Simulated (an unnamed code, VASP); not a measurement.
## PbS (Galena): VASP beside the unnamed code

Aim: how closely do two programs agree when they are given the same cell, functional and k mesh? The cell is a member of a volume series, scaled by 1.015 from a relaxed one, so a pressure remains.

Method: plane waves, with VASP 6.6.1 beside it; single point at LDA and single point at r2SCAN, in the unnamed code.

## 1. The starting structure

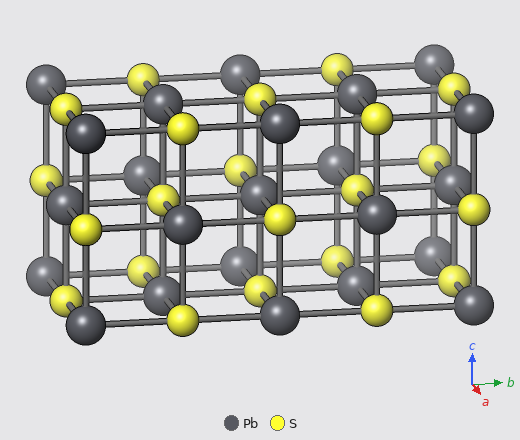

The starting structure, seen slightly off an axis (lead dark grey, sulfur yellow). 1×2×1 cells are drawn. This picture shows the conventional cell, with its axes. Some periodic images of atoms are drawn too.

## 2. VASP: single point, LDA

With cell and atoms fixed, the geometry can't cause a difference; cores, projectors, grids and the points listed under the comparison can.

Lines of VASP's logs that name or quote its potential files are left out.

The input asks for a relaxation, which ended at its first step since no free force or stress exceeded the threshold; so it serves as a single point.

Contents of INCAR:

```
SYSTEM = PbS
PREC = Accurate
ENCUT = 500
EDIFF = 1E-06
NELM = 100
ISMEAR = 0
SIGMA = 0.03
LREAL = .FALSE.
ALGO = Normal
GGA = CA
NBANDS = 16
LORBIT = 11
LWAVE = .FALSE.
LCHARG = .FALSE.
KPAR = 4
IBRION = 2
NSW = 30
ISIF = 4
EDIFFG = -0.01
```

Contents of POSCAR:

```
PbS
1.0
    0.0000000000      2.9366147482      2.9366147482
    2.9366147482      0.0000000000      2.9366147482
    2.9366147482      2.9366147482      0.0000000000
Pb S
1 1
Direct
    0.0000000000      0.0000000000      0.0000000000
    0.5000000000      0.5000000000      0.5000000000
```

Contents of KPOINTS:

```
Automatic mesh
0
Gamma
6 6 6
0 0 0
```

Potentials, in the order of the species: Pb_d and S (LDA family, release 64).

Run with:

```sh
$ mpirun -np 4 vasp_std
```

Numbers of over 12 decimals in the logs are rounded to 6 here.

What it wrote:

```text
[banner, memory and clock lines left out]
running    4 mpi-ranks, on    1 nodes
 distrk:  each k-point on    1 cores,    4 groups
 distr:  one band on    1 cores,    1 groups

 POSCAR found type information on POSCAR PbS
 POSCAR found :  2 types and       2 ions
 LDA part: xc-table for (Slater(with rela. corr.)+CA(PZ))
 , standard interpolation
 POSCAR, INCAR and KPOINTS ok, starting setup
 FFT: planning ... GRIDC
 FFT: planning ... GRID_SOFT
 FFT: planning ... GRID
 WAVECAR not read
 entering main loop
       N       E                     dE             d eps       ncg     rms          rms(c)
DAV:   1     0.152884729130E+03    0.15288E+03   -0.97370E+03   512   0.127E+03
DAV:   2     0.131526214318E-01   -0.15287E+03   -0.14932E+03   560   0.327E+02
DAV:   3    -0.101931432940E+02   -0.10206E+02   -0.10172E+02   688   0.877E+01
DAV:   4    -0.104224793492E+02   -0.22934E+00   -0.22927E+00   624   0.152E+01
DAV:   5    -0.104316631022E+02   -0.91838E-02   -0.91834E-02   776   0.267E+00    0.469E+00
DAV:   6    -0.100109803922E+02    0.42068E+00   -0.12968E+00   792   0.824E+00    0.332E+00
DAV:   7    -0.100037533076E+02    0.72271E-02   -0.10646E-01   656   0.173E+00    0.179E+00
DAV:   9    -0.999996506787E+01    0.37695E-03   -0.22742E-03   792   0.388E-01    0.742E-02
DAV:  10    -0.999999102165E+01   -0.25954E-04   -0.13707E-04   624   0.831E-02    0.417E-02
DAV:  11    -0.999998735091E+01    0.36707E-05   -0.13804E-05   680   0.444E-02    0.103E-02
DAV:  12    -0.999998715218E+01    0.19873E-06   -0.93722E-07   480   0.149E-02
   1 F= -.99999872E+01 E0= -.99999641E+01  d E =-.999999E+01
 curvature:   0.00 expect dE= 0.000E+00 dE for cont linesearch  0.000E+00
 trial: gam= 0.00000 g(F)=  0.440E-60 g(S)=  0.522E-33 ort = 0.000E+00 (trialstep = 0.100E+01)
 search vector abs. value=  0.100E-09
 reached required accuracy - stopping structural energy minimisation
```

Hardware: 4 MPI ranks of Intel Xeon 6975P-C (Granite Rapids), shared host.

OUTCAR, selected parts (step 2):

```text
ion  position               nearest neighbor table
   1  0.000  0.000  0.000-   2 2.94   2 2.94   2 2.94   2 2.94   2 2.94   2 2.94
   2  0.500  0.500  0.500-   1 2.94   1 2.94   1 2.94   1 2.94   1 2.94   1 2.94

  LATTYP: Found a face centered cubic cell.
 ALAT       =     5.8732294964

 Subroutine GETGRP returns: Found 48 space group operations
 (whereof 48 operations were pure point group operations)

The static configuration has the point symmetry O_h .

 Found     16 irreducible k-points:

   k-points           NKPTS =     16   k-points in BZ     NKDIM =     16   number of bands    NBANDS=     16

   dimension x,y,z NGX =    30 NGY =   30 NGZ =   30
   dimension x,y,z NGXF=    60 NGYF=   60 NGZF=   60

   ENCUT  =  500.0 eV  36.75 Ry    6.06 a.u.   7.57  7.57  7.57*2*pi/ulx,y,z

   NELECT =      20.0000    total number of electrons

 k-points in reciprocal lattice and weights: Automatic mesh
   0.00000000  0.00000000  0.00000000       0.005
   0.16666667  0.00000000  0.00000000       0.037
   0.33333333  0.00000000  0.00000000       0.037
   0.50000000  0.00000000  0.00000000       0.019
   0.16666667  0.16666667  0.00000000       0.028
   0.33333333  0.16666667  0.00000000       0.111
   0.50000000  0.16666667  0.00000000       0.111
  -0.33333333  0.16666667  0.00000000       0.111
  -0.16666667  0.16666667  0.00000000       0.056
[...]
-0.33333333  0.33333333  0.16666667       0.111
  -0.33333333  0.50000000  0.16666667       0.056

 average (electrostatic) potential at core
       1 -91.3043       2 -85.8147

 E-fermi :   6.0784

 k-point     1 :       0.0000    0.0000    0.0000
  band No.  band energies     occupation
    ...
      6      -7.8519      2.00000
      7      -0.0322      2.00000
      8       3.6815      2.00000
      9       3.6815      2.00000
     10       3.6815      2.00000
     11      11.1530      0.00000
     12      11.1530      0.00000
     13      11.1530      0.00000
     14      12.5650      0.00000
     15      12.5650      0.00000
    ...

 k-point     2 :       0.1667    0.0000    0.0000
  band No.  band energies     occupation
    ...
      6      -7.6013      2.00000
      7      -0.8595      2.00000
      8       3.7615      2.00000
      9       3.7615      2.00000
     10       4.2851      2.00000
     11       9.2873      0.00000
     12       9.9019      0.00000
     13       9.9019      0.00000
     14      12.4872      0.00000
     15      13.1902      0.00000
    ...

 k-point     3 :       0.3333    0.0000    0.0000
  band No.  band energies     occupation
    ...
      6      -6.9558      2.00000
      7      -2.3194      2.00000
      8       3.9698      2.00000
      9       3.9698      2.00000
     10       5.2070      2.00000
     11       7.3250      0.00000
     12       8.3852      0.00000
     13       8.3852      0.00000
     14      13.1905      0.00000
     15      14.6200      0.00000
    ...

  Total       -0.2754798     -0.2754798     -0.2754798     -0.0000000      0.0000000      0.0000000
  in kB       -8.7142387     -8.7142387     -8.7142387     -0.0000000      0.0000000      0.0000000
  external PRESSURE =      -8.7142387 kB  Pullay stress =       0.0000000 kB

  energy-cutoff  :      500.00
  volume of cell :       50.65
      direct lattice vectors                 reciprocal lattice vectors
     0.000000000  2.936614748  2.936614748    -0.170264077  0.170264077  0.170264077
     2.936614748  0.000000000  2.936614748     0.170264077 -0.170264077  0.170264077
     2.936614748  2.936614748  0.000000000     0.170264077  0.170264077 -0.170264077

 POSITION                                       TOTAL-FORCE (eV/Angst)
 -----------------------------------------------------------------------------------
      0.00000      0.00000      0.00000        -0.000000     -0.000000      0.000000
      2.93661      2.93661      2.93661         0.000000      0.000000     -0.000000
 -----------------------------------------------------------------------------------
    total drift:                               -0.000000      0.000000      0.000000

  FREE ENERGIE OF THE ION-ELECTRON SYSTEM (eV)
  ---------------------------------------------------
  free  energy   TOTEN  =        -9.9999871522 eV

  energy  without entropy=       -9.9999410429  energy(sigma->0) =       -9.99996410

 reached required accuracy - stopping structural energy minimisation

 total charge
# of ion       s       p       d       tot
------------------------------------------
    1        1.481   0.544   9.844  11.868
    2        1.353   2.320   0.000   3.673
--------------------------------------------------
tot          2.834   2.864   9.844  15.541

[... 3 further parts left out ...]
```

## 3. The unnamed code: single point, LDA

The unnamed code runs on its default PAW (the set named soft_2) files.

The same cell, functional (in two slightly different forms), mesh and smearing now go to the unnamed code, which takes its cutoff from its data sets.

Contents of input.yaml:

```yaml
crystal:
  lattice:
    - [0.0, 2.93661475, 2.93661475]
    - [2.93661475, 0.0, 2.93661475]
    - [2.93661475, 2.93661475, 0.0]
  atoms:
    - { symbol: Pb, position: [0.0, 0.0, 0.0] }
    - { symbol: S, position: [0.5, 0.5, 0.5] }
hamiltonian:
  xc: lda
  pseudopotentials: { kind: paw }
kpoints:
  mp_grid: { grid: [6, 6, 6] }
scf:
  occupations: { method: gaussian, width: 0.03 }
  n_extra_bands: 4
output:
  forces: true
  stress: true
  eigenvalues: true
  write_density: true
  write_potential: true
  elf: true
  volumetric_format: npy
```

Run with:

```sh
$ dft run input.yaml --threads 2 --pin off --max-ram 4608MiB --backend cpu --events-out ev --progress --plain --runs-dir out
```

What it wrote:

```text
scf.n_extra_bands = 4 over 10 filled bands (N_el = 20.0): the run solves 14 bands
Engine: dft, aarch64-unknown-linux-gnu
Pseudopotentials: kind: paw
Pseudopotential: Pb, paw, valence charge 14, recommended cutoff 420 eV (normal), Pb.paw
Pseudopotential: S, paw, valence charge 6, recommended cutoff 420 eV (normal), S.paw
Functional definition: SPW92
  exchange = slater_x
  correlation = pw_c
Crystal: 2 atoms, lattice volume = 50.649 Å³
Basis set: ecut = 420 eV, 965 PW (Γ)
Bands: 14, of which v1, the nominal top of the filled ones, is band 10 counted from 1 (9 counted from 0)
Symmetry: 48 space group operations
Space group: Fm-3m (ITA 225), of the structure as read, at distance tolerance 3.7e-5 Å
k-points: 16 of 216
Non-local potential: Pb, projectors of the file, l = 0: 2, l = 1: 2, l = 2: 2, l = 3: 2
Non-local potential: S, projectors of the file, l = 0: 2, l = 1: 2, l = 2: 2
PAW form: soft (Blöchl's): semilocal exchange-correlation on the pseudo side does not see the compensation charge
PAW frozen core: Pb, regenerated for the run's functional, and the local potential with it (the file was generated under x = pbe(κ = 0.804, μ = 0.219515), c = pbe(β = 0.066725))
PAW frozen core: S, regenerated for the run's functional, and the local potential with it (the file was generated under x = pbe(κ = 0.804, μ = 0.219515), c = pbe(β = 0.066725))
PAW one-centre angular grid: Pb, 590 points (default); XC on 64 Gauss nodes
PAW one-centre angular grid: S, 110 points (default); XC on 64 Gauss nodes
Initial density: superposition of atomic densities (neutral atoms: chi_scale 0, normalization atom), corrected by the library's trained network
Initial wavefunctions: pseudopotential atomic-orbital guess
Functional: x = slater, c = lda
SCF iter   1: F=—  HF=-12472.964089 eV  |F-HF|=—  |Δ(HF+E_count)|=         —  Δρ=5.84e-3  dr2=2.40e-2  ethr=1.77e-3  ⟨swp⟩=6.3  Hψ=1357  notcnv=0
preconditioner: auto → none  [insulator: Δε(μ)=0.058 eV  Ē_g=15.393 eV  σ=0.030 eV  W_gap=0.83  n_scr=14 (ndim 8)  ℏωp=23.3 eV  f_vac=0.000  D(μ)=0.54/eV (n_scr^D=0)  ε∞_Penn≈3.3]
SCF iter   2: F=—  HF=-12472.957001 eV  |F-HF|=—  |Δ(HF+E_count)|=   7.09e-3  Δρ=2.73e-3  dr2=5.93e-3  ethr=1.20e-4  ⟨swp⟩=2.0  Hψ=405  notcnv=0
SCF iter   3: F=—  HF=-12472.955243 eV  |F-HF|=—  |Δ(HF+E_count)|=   1.76e-3  Δρ=3.48e-4  dr2=8.30e-5  ethr=2.97e-5  ⟨swp⟩=1.8  Hψ=252  notcnv=0
SCF iter   4: F=—  HF=-12472.955223 eV  |F-HF|=—  |Δ(HF+E_count)|=   1.97e-5  Δρ=4.66e-5  dr2=4.98e-7  ethr=4.15e-7  ⟨swp⟩=2.2  Hψ=291  notcnv=0
iter 5 did not close the SCF: its close was put off for the readings that it lacked (scf_convergence_deferred on its scf_iter line)
SCF iter   5: F=-12472.955224 eV  HF=-12472.955224 eV  |F-HF|=4.53e-8  |Δ(HF+E_count)|=   1.95e-7  Δρ=1.33e-5  dr2=7.81e-8  ethr=2.49e-9  ⟨swp⟩=2.0  Hψ=384  notcnv=0
SCF iter   6: F=-12472.955224 eV  HF=-12472.955224 eV  |F-HF|=2.15e-10  |Δ(HF+E_count)|=   1.65e-8  Δρ=1.86e-6  dr2=1.09e-9  ethr=3.90e-10  ⟨swp⟩=6.8  Hψ=1475  notcnv=0
SCF 1 converged in 6 iterations: F = -12472.955224 eV  dr2 = 1.09e-9
  greatest PAW one-centre occupation: 0.982 electrons in one spin orbital (limit 2), on the Pb atom at site 0 (counted from 0), in its partial waves of l = 2
SCF converged after 6 iterations
Free energy (F): -12472.955224 eV
Harris-Foulkes:  -12472.955224 eV  (|F-HF|=2.15e-10)
Internal energy: -12472.955213 eV  (E = F + TS)
E sigma→0 (E₀):  -12472.955219 eV
Entropy (-TS):   -0.000010 eV (-0.005 meV/atom)
Fermi energy:    8.682224 eV
--- Per-component energies (eV) ---
  E_band       = -53.290200
  E_kinetic    = 394.889165
  E_local      = -1204.390077  (includes V_loc(G=0)·N_el)
  E_nonlocal   = 383.686677
  E_hartree    = 466.361398
  E_xc         = -316.166152
  E_vxc        = -222.086033  (∫ρ·V_xc dr)
  E_paw        = -10669.040782  (= ΣΔE_a)
  E_vpaw       = -338.113330  (= ΣTr[D̂ρ^β])
  E_aug_tail   = 0.000050  (compensation charges beyond the density's cutoff)
  E_ewald      = -1528.370976
  E_core_change = 0.075484  (= ΣΔE_core)
  E_smearing   = -0.000010  (= −TS)
  E_closure    = -0.000000  (closes the sum)
  Σ components = -12472.955224   (vs F -12472.955224, Δ=0.00e0)
--- Forces (eV/Å), atoms counted from 1 ---
  atom   1  Pb    -0.00000000    -0.00000000     0.00000000
  atom   2  S      0.00000000    -0.00000000    -0.00000000
  max |Σ_I F_I| component: 7.86e-30 eV/Å
--- Stress (GPa, compression-positive) ---
       -0.923358      -0.000000       0.000000
        0.000000      -0.923358       0.000000
       -0.000000      -0.000000      -0.923358
  P = ⅓ Tr σ = -0.9234 GPa (-9.234 kbar)
--- Band table (eV; the first three rows and the last of 16) ---
  k-point 0: bands = [... 6 lower, 2.5325, 6.3051, 6.3051, 6.3051, 13.7638, 13.7638, 13.7638, 15.1623]
  k-point 1: bands = [... 6 lower, 1.7154, 6.3855, 6.3855, 6.8977, 11.8960, 12.5114, 12.5114, 15.0989]
  k-point 2: bands = [... 6 lower, 0.2639, 6.5949, 6.5949, 7.8105, 9.9322, 10.9964, 10.9964, 15.8064]
  k-point 15: bands = [... 6 lower, 0.5907, 3.4883, 4.3953, 6.6967, 11.6717, 12.7027, 13.6539, 15.4285]
```

Elapsed: 1.4 s, on 2 threads of Arm Neoverse N1, shared host; peak memory 0.27 GiB; 2 s of CPU time.

The run ends at a pressure of -0.92 GPa.

## 4. Side by side

Known differences besides the PAW data sets themselves: the two LDA forms differ slightly; the cutoff is 420 eV in the unnamed code and 500 eV in VASP; the unnamed code makes its cores anew for this functional, VASP keeps those of its LDA data sets. Total energies have different zeros and are not compared.

Both answers:

```
              quantity  unnamed  VASP  difference
        pressure (GPa)   -0.92  -0.87       -0.05
gap on the k mesh (eV)   0.122  0.097      +0.025
```

The unnamed code's pressure holds a Pulay correction of 0.02 GPa; VASP's holds none.

## 5. VASP: single point, LDA

A single point gives forces, pressure and levels at one fixed geometry, so differences don't come from the geometry; what else differs is listed under the comparison. The cell compared in this pair holds 48.40 Å³, against 50.65 Å³ for the pair before.

The input asks for a relaxation, which ended at its first step since no free force or stress exceeded the threshold; so it serves as a single point.

INCAR: that of step 2 with these lines changed.

```diff
@@ -3,3 +3,3 @@
 ENCUT = 500
-EDIFF = 1E-06
+EDIFF = 1E-07
 NELM = 100
@@ -16,4 +16,4 @@
 IBRION = 2
-NSW = 30
+NSW = 50
 ISIF = 4
-EDIFFG = -0.01
+EDIFFG = -0.002
```

Contents of POSCAR:

```
PbS
1.0
    0.0000000000      2.8925588678      2.8925588678
    2.8925588678      0.0000000000      2.8925588678
    2.8925588678      2.8925588678      0.0000000000
Pb S
1 1
Direct
    0.0000000000      0.0000000000      0.0000000000
    0.5000000000      0.5000000000      0.5000000000
```

KPOINTS is that of step 2.

Run with:

```sh
$ mpirun -np 4 vasp_std
```

What it wrote:

```text
[... set-up lines as in an earlier step ...]
 entering main loop
       N       E                     dE             d eps       ncg     rms          rms(c)
DAV:   1     0.142372543186E+03    0.14237E+03   -0.96356E+03   528   0.128E+03
DAV:   2    -0.273727200178E+00   -0.14265E+03   -0.13825E+03   544   0.313E+02
DAV:   3    -0.101788550461E+02   -0.99051E+01   -0.98160E+01   704   0.864E+01
DAV:   4    -0.103865268798E+02   -0.20767E+00   -0.20762E+00   648   0.144E+01
[...]
DAV:  11    -0.999351608916E+01    0.47728E-05   -0.15665E-05   760   0.452E-02    0.918E-03
DAV:  12    -0.999351608441E+01    0.47464E-08   -0.10524E-06   648   0.118E-02    0.288E-03
DAV:  13    -0.999351608604E+01   -0.16305E-08   -0.36993E-08   480   0.181E-03
   1 F= -.99935161E+01 E0= -.99934651E+01  d E =-.999352E+01
[...]
reached required accuracy - stopping structural energy minimisation
```

Hardware: 4 MPI ranks of Intel Xeon 6975P-C (Granite Rapids), shared host.

OUTCAR, selected parts (step 5):

```text
  Total        0.5111089      0.5111089      0.5111089      0.0000000      0.0000000      0.0000000
  in kB       16.9179387     16.9179387     16.9179387      0.0000000      0.0000000      0.0000000
  external PRESSURE =      16.9179387 kB  Pullay stress =       0.0000000 kB

 POSITION                                       TOTAL-FORCE (eV/Angst)
 -----------------------------------------------------------------------------------
      0.00000      0.00000      0.00000         0.000000      0.000000     -0.000000
      2.89256      2.89256      2.89256         0.000000      0.000000      0.000000
 -----------------------------------------------------------------------------------
    total drift:                               -0.000000      0.000000      0.000000

  FREE ENERGIE OF THE ION-ELECTRON SYSTEM (eV)
  ---------------------------------------------------
  free  energy   TOTEN  =        -9.9935160860 eV

  energy  without entropy=       -9.9934141064  energy(sigma->0) =       -9.99346510

[... 2 parts as in an earlier step ...]

[... 2 further parts left out ...]
[key lines of the parts left out:]
E-fermi :   6.6729
```

## 6. The unnamed code: single point, LDA

The same cell, functional (in two slightly different forms), mesh and smearing now go to the unnamed code, which takes its cutoff from its data sets.

The cell is a member of a volume series, scaled by 0.97 from a relaxed one, so a pressure remains.

input.yaml, the sections that differ from step 3:

```yaml
crystal:
  lattice:
    - [0.0, 2.89255887, 2.89255887]
    - [2.89255887, 0.0, 2.89255887]
    - [2.89255887, 2.89255887, 0.0]
  atoms:
    - { symbol: Pb, position: [0.0, 0.0, 0.0] }
    - { symbol: S, position: [0.5, 0.5, 0.5] }
output:
  forces: true
  stress: true
  eigenvalues: true
# hamiltonian, kpoints, scf: as in step 3
```

Run with:

```sh
$ dft run input.yaml --threads 2 --pin off --max-ram 4608MiB --backend cpu --events-out ev --progress --plain --runs-dir out
```

What it wrote:

```text
[...]
Crystal: 2 atoms, lattice volume = 48.403 Å³
Basis set: ecut = 420 eV, 941 PW (Γ)
Bands: 14, of which v1, the nominal top of the filled ones, is band 10 counted from 1 (9 counted from 0)
Symmetry: 48 space group operations
[...]
k-points: 16 of 216
[...]
--- Band table (eV; the first three rows and the last of 16) ---
  k-point 0: bands = [... 6 lower, 3.3633, 6.8048, 6.8048, 6.8048, 14.6478, 14.6478, 14.6478, 15.7889]
  k-point 1: bands = [... 6 lower, 2.4118, 6.8933, 6.8933, 7.5142, 12.6496, 13.2740, 13.2740, 15.7813]
  k-point 2: bands = [... 6 lower, 0.8003, 7.1228, 7.1228, 8.5179, 10.6418, 11.6692, 11.6692, 16.5287]
  k-point 15: bands = [... 6 lower, 1.1640, 3.8414, 4.7947, 7.2791, 12.4498, 13.3474, 14.4640, 16.3053]
[key lines of the parts left out:]
SCF converged after 6 iterations
Free energy (F): -12472.949824 eV
Fermi energy:    9.395628 eV
P = ⅓ Tr σ = 1.6527 GPa (16.527 kbar)
```

Run time: 1 s. Hardware: 2 threads; peak memory 0.26 GiB; 1.6 s of CPU time.

The run ends at a pressure of 1.65 GPa.

## 7. Differences

Both answers:

```
              quantity  unnamed  VASP  difference
        pressure (GPa)    1.65   1.69       -0.04
gap on the k mesh (eV)   0.055  0.081      -0.026
```

The unnamed code's pressure holds a Pulay correction of 0.02 GPa; VASP's holds none.

## 8. Looking for the cause

An all-electron run, which needs no data sets, serves as referee.

```
                              run  difference in gap on the k mesh (eV)
                         as above                                -0.026
The unnamed code's all-electron LAPW method                                -0.022
```

The further unnamed-code run took 5.2 s on 2 threads of Arm Neoverse N1, shared host.

[end of part 1 of 2]

[Lines on the potential files, build, host, timing and source positions are cut from VASP's logs without a mark.]

[Logs are printed without paths, hosts, clocks, repeated set-up lines and the standing remarks that a program may print on its own settings, such as how far it seeks lower states.]

[Hosts, paths, dates, database ids (printed as entryN), source tags and the programs' standing remarks are cut or masked in the printed files.]
